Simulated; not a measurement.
**C2H6AlCl: one molecule under many settings**

How do the results and run time of C2H6AlCl respond when the settings are drawn wide?

Computed with an electronic-structure code, Gaussian basis. Level: the settings change from run to run.

### 1 The geometry

The geometry comes from an earlier relaxation with PBE0-D4 in a triple-zeta def2 set; it is a stationary point, not always the lowest conformer.

10 atoms, charge 0, spin multiplicity 1.

Atoms are counted from 1 here; the program's logs count them from 0.

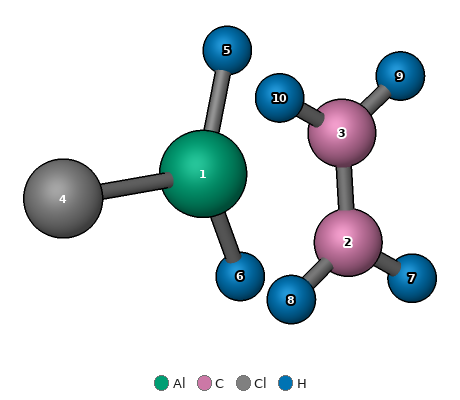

The geometry (aluminium teal, carbon pink, chlorine grey, hydrogen blue); atoms are numbered from 1 in the order of the file.

Coordinates:

```xyz
10

Al   -0.5356    1.0325   -0.7278
C    -0.2023   -0.9178    0.7920
C     0.9538   -0.7751    0.1319
Cl    0.0545    2.5634    0.6321
H     0.3316    0.8857   -2.0448
H    -2.0561    0.5925   -0.6783
H    -0.9426   -1.6495    0.4901
H    -0.4233   -0.3301    1.6775
H     1.1950   -1.3857   -0.7303
H     1.7080   -0.0670    0.4607
```

### 2 rPW86-PBE/cc-pVDZ

This run has charge +1, multiplicity 2, coordinates scaled by 1.12, the search for lower states set to off.

in.yaml reads:

```yaml
crystal:
  periodic: [false, false, false]
  atoms:
    - {symbol: Al, position_ang: [-0.599875, 1.156448, -0.815178]}
    - {symbol: C, position_ang: [-0.226628, -1.027924, 0.887007]}
    - {symbol: C, position_ang: [1.068205, -0.868152, 0.147770]}
    - {symbol: Cl, position_ang: [0.061059, 2.871009, 0.707910]}
    - {symbol: H, position_ang: [0.371422, 0.991985, -2.290170]}
    - {symbol: H, position_ang: [-2.302847, 0.663566, -0.759750]}
    - {symbol: H, position_ang: [-1.055681, -1.847446, 0.548858]}
    - {symbol: H, position_ang: [-0.474067, -0.369697, 1.878839]}
    - {symbol: H, position_ang: [1.338373, -1.552037, -0.817938]}
    - {symbol: H, position_ang: [1.912998, -0.075097, 0.516012]}
basis:
  gaussian: {orbitals: cc-pVDZ}
total_charge: 1
magnetization: {spin_polarized: true, initial_magnetization: 1}
hamiltonian: {xc: {name: rPW86-PBE}}
scf: {lower_state_search: off}
output: {forces: true}
```

Run with:

```sh
$ dft run in.yaml --threads 2 --pin off --events-out ev --progress --plain --max-ram 4352MiB
```

Log, shortened:

```text
Functional definition: rPW86-PBE
  name "rPW86-PBE"
  cite "Murray, Lee & Langreth, J. Chem. Theory Comput. 5, 2754 (2009) doi:10.1021/ct900365q"
  cite "Perdew, Burke & Ernzerhof, Phys. Rev. Lett. 77, 3865 (1996) doi:10.1103/PhysRevLett.77.3865"
  parent pbe
[...]
1225 factors; their error is unknown
[...]
mean field -21303.70585765 eV, -782.8967500982 hartree, gradient 4.7e-6 eV, S^2 0.757073; 0 other end points of the search recorded, 0 dependent functions left out
[...]
reference -21303.70597258 eV, -782.8967543219 hartree; 24, 23 occupied and 70, 71 virtual orbitals, 1225 factors
Total energy: -21303.70597258 eV, -782.8967543219 hartree
Atom 0 at    -0.599875     1.156448    -0.815178 Å, force    -0.283876    -0.054926     0.670421 eV/Å
Atom 1 at    -0.226628    -1.027924     0.887007 Å, force     1.670302     0.376365    -0.962481 eV/Å
Atom 2 at     1.068205    -0.868152     0.147770 Å, force    -1.679292     0.148005     0.727090 eV/Å
Atom 3 at     0.061059     2.871009     0.707910 Å, force    -0.453134    -1.205282    -1.145954 eV/Å
Atom 4 at     0.371422     0.991985    -2.290170 Å, force    -0.520654     0.156085     0.887078 eV/Å
Atom 5 at    -2.302847     0.663566    -0.759750 Å, force     1.288284     0.624218    -0.189465 eV/Å
Atom 6 at    -1.055681    -1.847446     0.548858 Å, force     1.945419     1.877156     0.683080 eV/Å
Atom 7 at    -0.474067    -0.369697     1.878839 Å, force     0.697638    -1.541357    -2.224215 eV/Å
Atom 8 at     1.338373    -1.552037    -0.817938 Å, force    -0.695837     1.476288     2.272863 eV/Å
Atom 9 at     1.912998    -0.075097     0.516012 Å, force    -1.968849    -1.856552    -0.718418 eV/Å
Dipole moment:    -0.067358    -0.722239    -0.420479 e Å
Checks for a lower state left out: stability, starts, cluster_reference, orbital_swaps, neighbouring_geometries, increment
```

Wall time 7 s (2 threads of Arm Neoverse V1, shared host).

Largest force 2.800 eV/Å, ⟨S²⟩ 0.757.

### 3 CAM-B3LYP/6-31G

Options: multiplicity 3, atoms shaken by 0.08 Å.

in.yaml reads:

```yaml
crystal:
  periodic: [false, false, false]
  atoms:
    - {symbol: Al, position_ang: [-0.464468, 1.073475, -0.765063]}
    - {symbol: C, position_ang: [-0.152608, -0.925107, 0.799840]}
    - {symbol: C, position_ang: [0.876988, -0.845040, 0.137587]}
    - {symbol: Cl, position_ang: [0.053040, 2.521298, 0.699233]}
    - {symbol: H, position_ang: [0.380856, 0.811477, -2.116041]}
    - {symbol: H, position_ang: [-2.011015, 0.714564, -0.626947]}
    - {symbol: H, position_ang: [-1.061202, -1.597107, 0.491878]}
    - {symbol: H, position_ang: [-0.376328, -0.254070, 1.625668]}
    - {symbol: H, position_ang: [1.141297, -1.279456, -0.736792]}
    - {symbol: H, position_ang: [1.672193, -0.047358, 0.591516]}
basis:
  gaussian: {orbitals: 6-31G}
magnetization: {spin_polarized: true, initial_magnetization: 2}
hamiltonian: {xc: {name: CAM-B3LYP}}
```

Same command.

Log, shortened:

```text
Functional definition: CAM-B3LYP
  name "CAM-B3LYP"
  cite "Yanai, Tew & Handy, Chem. Phys. Lett. 393, 51 (2004) doi:10.1016/j.cplett.2004.06.011"
  cite "Iikura, Tsuneda, Yanai & Hirao, J. Chem. Phys. 115, 3540 (2001) doi:10.1063/1.1383587"
  cite "Becke, Phys. Rev. A 38, 3098 (1988) doi:10.1103/PhysRevA.38.3098"
  cite "Lee, Yang & Parr, Phys. Rev. B 37, 785 (1988) doi:10.1103/PhysRevB.37.785"
  cite "Vosko, Wilk & Nusair, Can. J. Phys. 58, 1200 (1980) doi:10.1139/p80-159"
[...]
  # Exact exchange under (alpha + beta erf(omega r))/r, Becke's under what is left of 1/r.
[...]
724 factors; integrals over basis functions are off by at most 2.1e-4 eV
304 factors; integrals over basis functions are off by at most 6.6e-6 eV
[...]
mean field -21281.71262450 eV, -782.0885136875 hartree, gradient 1.8e-5 eV, S^2 2.008981; 4 other end points of the search recorded, 0 dependent functions left out
reference -21281.71274834 eV, -782.0885182387 hartree; 25, 23 occupied and 31, 33 virtual orbitals, 724 factors
Total energy: -21281.71274834 eV, -782.0885182387 hartree
```

Run time: 3.4 s. Hardware: 2 threads of Arm Neoverse V1, shared host.

⟨S²⟩ 2.009.

### 4 PBE0-DH/def2-SVPD

This run has coordinates scaled by 1.05, high accuracy.

in.yaml reads:

```yaml
crystal:
  periodic: [false, false, false]
  atoms:
    - {symbol: Al, position_ang: [-0.562383, 1.084170, -0.764229]}
    - {symbol: C, position_ang: [-0.212463, -0.963678, 0.831569]}
    - {symbol: C, position_ang: [1.001442, -0.813892, 0.138534]}
    - {symbol: Cl, position_ang: [0.057243, 2.691571, 0.663666]}
    - {symbol: H, position_ang: [0.348208, 0.929986, -2.147035]}
    - {symbol: H, position_ang: [-2.158919, 0.622093, -0.712265]}
    - {symbol: H, position_ang: [-0.989701, -1.731980, 0.514554]}
    - {symbol: H, position_ang: [-0.444438, -0.346591, 1.761412]}
    - {symbol: H, position_ang: [1.254724, -1.455034, -0.766817]}
    - {symbol: H, position_ang: [1.793436, -0.070403, 0.483761]}
basis:
  gaussian: {orbitals: def2-SVPD}
hamiltonian: {xc: {name: PBE0-DH}}
accuracy: high
output: {forces: true}
```

Same command.

Log, shortened:

```text
Functional definition: PBE0-DH
  name "PBE0-DH"
  cite "Brémond & Adamo, J. Chem. Phys. 135, 024106 (2011) doi:10.1063/1.3604569"
  cite "Perdew, Burke & Ernzerhof, Phys. Rev. Lett. 77, 3865 (1996) doi:10.1103/PhysRevLett.77.3865"
[...]
2806 factors; integrals over basis functions are off by at most 3.8e-9 eV
[...]
mean field -21271.18337328 eV, -781.7015708421 hartree, gradient 3.3e-8 eV, S^2 0.000000; 0 other end points of the search recorded, 0 dependent functions left out
12 core orbitals not correlated: weight in the atoms' cores, before any rotation towards them, 1.000 or more for the frozen orbitals, at most 0.000 for the correlated occupied ones
reference -21271.18337596 eV, -781.7015709406 hartree; 12, 12 occupied and 115, 115 virtual orbitals, 2806 factors
second order -17.62786082 eV of doubles, -0.00000000 eV of singles
[...]
Total energy: -21273.38685856 eV, -781.7825474327 hartree
Atom 0 at    -0.562383     1.084170    -0.764229 Å, force    -0.041668     0.085357    -0.054264 eV/Å
Atom 1 at    -0.212463    -0.963678     0.831569 Å, force     1.298055     0.296169    -0.807375 eV/Å
Atom 2 at     1.001442    -0.813892     0.138534 Å, force    -1.379650    -0.034054     0.721368 eV/Å
Atom 3 at     0.057243     2.691571     0.663666 Å, force    -0.291125    -0.866881    -0.694760 eV/Å
Atom 4 at     0.348208     0.929986    -2.147035 Å, force    -0.530065     0.121674     0.879239 eV/Å
Atom 5 at    -2.158919     0.622093    -0.712265 Å, force     0.986803     0.307976     0.010970 eV/Å
Atom 6 at    -0.989701    -1.731980     0.514554 Å, force     1.128754     1.057432     0.378296 eV/Å
Atom 7 at    -0.444438    -0.346591     1.761412 Å, force     0.401168    -0.821100    -1.291357 eV/Å
Atom 8 at     1.254724    -1.455034    -0.766817 Å, force    -0.427048     0.865415     1.266427 eV/Å
Atom 9 at     1.793436    -0.070403     0.483761 Å, force    -1.145224    -1.011988    -0.408546 eV/Å
Dipole moment:     0.136769    -0.839536     0.058927 e Å
```

It took 37 s on 2 threads of Arm Neoverse V1, shared host; peak memory 0.69 GiB.

Largest force 1.592 eV/Å, dipole 4.10 D.

### 5 wB97X-V/aug-cc-pVDZ

in.yaml reads:

```yaml
crystal:
  periodic: [false, false, false]
  atoms:
    - {symbol: Al, position_ang: [-0.535602, 1.032543, -0.727837]}
    - {symbol: C, position_ang: [-0.202346, -0.917789, 0.791970]}
    - {symbol: C, position_ang: [0.953754, -0.775136, 0.131937]}
    - {symbol: Cl, position_ang: [0.054517, 2.563401, 0.632063]}
    - {symbol: H, position_ang: [0.331626, 0.885701, -2.044795]}
    - {symbol: H, position_ang: [-2.056113, 0.592469, -0.678348]}
    - {symbol: H, position_ang: [-0.942573, -1.649505, 0.490052]}
    - {symbol: H, position_ang: [-0.423274, -0.330087, 1.677535]}
    - {symbol: H, position_ang: [1.194976, -1.385747, -0.730302]}
    - {symbol: H, position_ang: [1.708034, -0.067050, 0.460725]}
basis:
  gaussian: {orbitals: aug-cc-pVDZ}
hamiltonian: {xc: {name: wB97X-V}}
```

Launched as before.

Log, shortened:

```text
Functional definition: wB97X-V
  name "wB97X-V"
  cite "Mardirossian & Head-Gordon, Phys. Chem. Chem. Phys. 16, 9904 (2014) doi:10.1039/C3CP54374A"
  cite "Becke, J. Chem. Phys. 107, 8554 (1997) doi:10.1063/1.475007"
  cite "Vydrov & Van Voorhis, J. Chem. Phys. 133, 244103 (2010) doi:10.1063/1.3521275"
[...]
      + integral(e_c_pw_opposite_spin*poly(b97_u_opposite, cos0, cos1)) + vv10(b, c)
1522 factors; their error is unknown
655 factors; integrals over basis functions are off by at most 8.8e-6 eV
[...]
mean field -21289.14838053 eV, -782.3617726814 hartree, gradient 4.4e-5 eV, S^2 0.000000; 0 other end points of the search recorded, 0 dependent functions left out
reference -21289.14837663 eV, -782.3617725380 hartree; 24, 24 occupied and 130, 130 virtual orbitals, 1522 factors
Total energy: -21289.14837663 eV, -782.3617725380 hartree
```

Run time: 12 s. Hardware: 2 threads of Arm Neoverse V1, shared host.

### 6 LC-wPBE/def2-mTZVPP

Options: atoms shaken by 0.03 Å, a grid of angular degree 47.

in.yaml reads:

```yaml
crystal:
  periodic: [false, false, false]
  atoms:
    - {symbol: Al, position_ang: [-0.569123, 1.052321, -0.717719]}
    - {symbol: C, position_ang: [-0.206432, -0.849991, 0.802582]}
    - {symbol: C, position_ang: [0.938694, -0.775652, 0.108483]}
    - {symbol: Cl, position_ang: [0.046303, 2.595884, 0.657754]}
    - {symbol: H, position_ang: [0.284612, 0.843483, -2.068027]}
    - {symbol: H, position_ang: [-2.066049, 0.638603, -0.667369]}
    - {symbol: H, position_ang: [-0.942146, -1.652966, 0.473715]}
    - {symbol: H, position_ang: [-0.387530, -0.313447, 1.692122]}
    - {symbol: H, position_ang: [1.196606, -1.360460, -0.736416]}
    - {symbol: H, position_ang: [1.742443, -0.008564, 0.461160]}
basis:
  gaussian: {orbitals: def2-mTZVPP, final_grid: {core_spheres: 20, valence_spheres: 16, degree: 47}}
hamiltonian: {xc: {name: LC-wPBE}}
output: {forces: true}
```

Launched as before.

Log, shortened:

```text
Functional definition: LC-wPBE
  name "LC-wPBE"
  cite "Vydrov & Scuseria, J. Chem. Phys. 125, 234109 (2006) doi:10.1063/1.2409292"
  cite "Heyd & Scuseria, J. Chem. Phys. 120, 7274 (2004) doi:10.1063/1.1668634"
  cite "Ernzerhof & Perdew, J. Chem. Phys. 109, 3313 (1998) doi:10.1063/1.476928"
  cite "Perdew, Burke & Ernzerhof, Phys. Rev. Lett. 77, 3865 (1996) doi:10.1103/PhysRevLett.77.3865"
  parent pbe
[...]
1209 factors; their error is unknown
387 factors; integrals over basis functions are off by at most 2.5e-5 eV
[...]
mean field -21286.03580439 eV, -782.2473876181 hartree, gradient 8.3e-6 eV, S^2 0.000000; 0 other end points of the search recorded, 0 dependent functions left out
[...]
reference -21286.03580440 eV, -782.2473876184 hartree; 24, 24 occupied and 93, 93 virtual orbitals, 1209 factors
Total energy: -21286.03580440 eV, -782.2473876184 hartree
Atom 0 at    -0.569123     1.052321    -0.717719 Å, force     0.605706     0.172846    -0.182127 eV/Å
Atom 1 at    -0.206432    -0.849991     0.802582 Å, force    -0.269453    -2.549148    -2.163405 eV/Å
Atom 2 at     0.938694    -0.775652     0.108483 Å, force     1.133630     2.706202     2.043294 eV/Å
Atom 3 at     0.046303     2.595884     0.657754 Å, force    -0.082453    -0.262559    -0.276830 eV/Å
Atom 4 at     0.284612     0.843483    -2.068027 Å, force    -0.194980     0.150593     0.387093 eV/Å
Atom 5 at    -2.066049     0.638603    -0.667369 Å, force    -0.318035    -0.042774     0.032681 eV/Å
Atom 6 at    -0.942146    -1.652966     0.473715 Å, force     0.768817     1.277960     0.695844 eV/Å
Atom 7 at    -0.387530    -0.313447     1.692122 Å, force    -0.231914     0.690204     0.904802 eV/Å
Atom 8 at     1.196606    -1.360460    -0.736416 Å, force    -0.003673    -0.629005    -0.692792 eV/Å
Atom 9 at     1.742443    -0.008564     0.461160 Å, force    -1.407644    -1.514318    -0.748560 eV/Å
Dipole moment:     0.145365    -0.798234     0.063145 e Å
```

Wall time 4 s (2 threads of Arm Neoverse V1, shared host).

Largest force 3.575 eV/Å, dipole 3.91 D.

[end of part 1 of 2]
